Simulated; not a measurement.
# Magnetic order in a calculation of LaFe₂Ge₂

LaFe₂Ge₂ (space group I4/mmm, No. 139). Collinear spins, PBEsol. Red arrows stand for moments up, blue ones for moments down; the arrows' direction in space is only a way to draw them. Other atoms are drawn small. Thin lines mark a cell that repeats in the calculation.

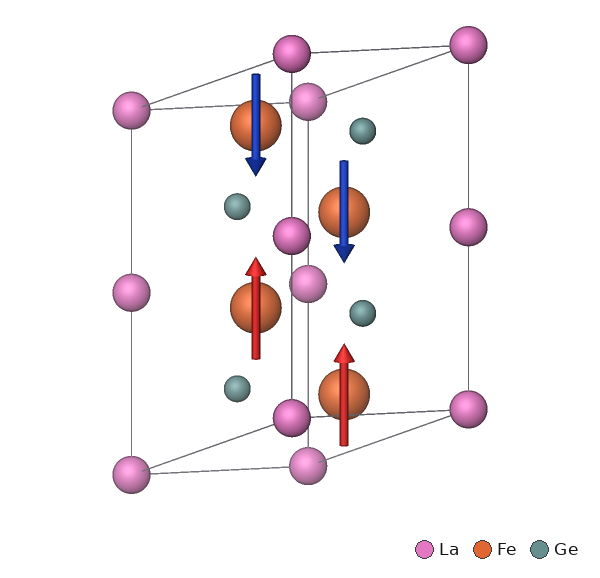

The Fe atoms carry 2.05 μB each, as the program attributes them to the atoms. Counted once each, as many moments point up as down, so the order is antiferromagnetic. Seen from any one Fe atom, of the 4 Fe at 2.89 Å, 2 are parallel and 2 antiparallel; of the 4 Fe at 4.08 Å, 2 are parallel and 2 antiparallel; of the 2 Fe at 5.48 Å, 1 is parallel and 1 antiparallel. Whether this order is the lowest in energy takes runs of other orders to tell.

The run (SCF, PBEsol, spin-polarised, LaFe2Ge2, 10 atoms, k-mesh 14×7×14, cutoff 420 eV) took 2.7 min on 4 threads of Arm Neoverse V2, shared host.
